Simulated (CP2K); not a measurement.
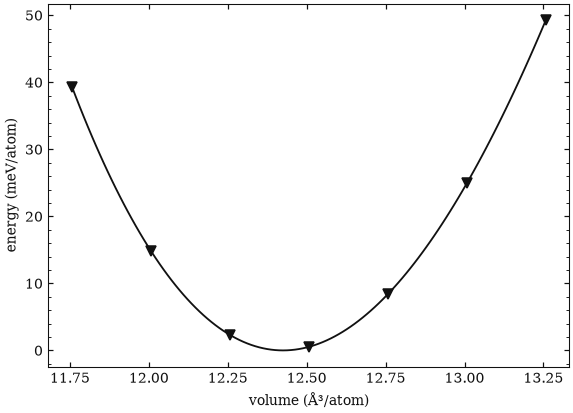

Plotted: energy against volume.

Computed with CP2K 2026.2: DFT in Gaussian orbitals with a plane-wave density, no spin polarisation; energies at scaled volumes of the given cell, shape and fractions fixed, counted from the fit's minimum, third-order Birch-Murnaghan fit. Level: PBEsol.

Q: For which of these solids was it computed?
A. Bi, C2/m (No. 12)
B. Mo₂C, P-3m1 (No. 164)
C. YTe, Fm-3m (No. 225)

A: B, Mo₂C: energy from 0.53 meV/atom to 49.23 meV/atom, V0 12.43 Å³/atom, B0 318 GPa. The others give: YTe, energy from 0.11 meV/atom to 38.67 meV/atom, V0 28.54 Å³/atom, B0 68.1 GPa; Bi, energy from 0.22 meV/atom to 21.84 meV/atom, V0 33.81 Å³/atom, B0 52.3 GPa.

For Bi, limits of the calculation: spin-orbit coupling left out, heavy elements; shape and atomic fractions are frozen while scaling, which makes layered, chain and framework solids too stiff.

For Mo₂C, limits of the calculation: shape and atomic fractions are frozen while scaling, which makes layered, chain and framework solids too stiff.

Time and hardware: 3 timed runs behind this (PBEsol equation of state; inputs of 2 to 3 atoms) needed 2.5 to 21 min of wall time each, on one thread of Arm Neoverse V1 or Arm Neoverse V2. The hosts were shared with other jobs, which can slow a run.
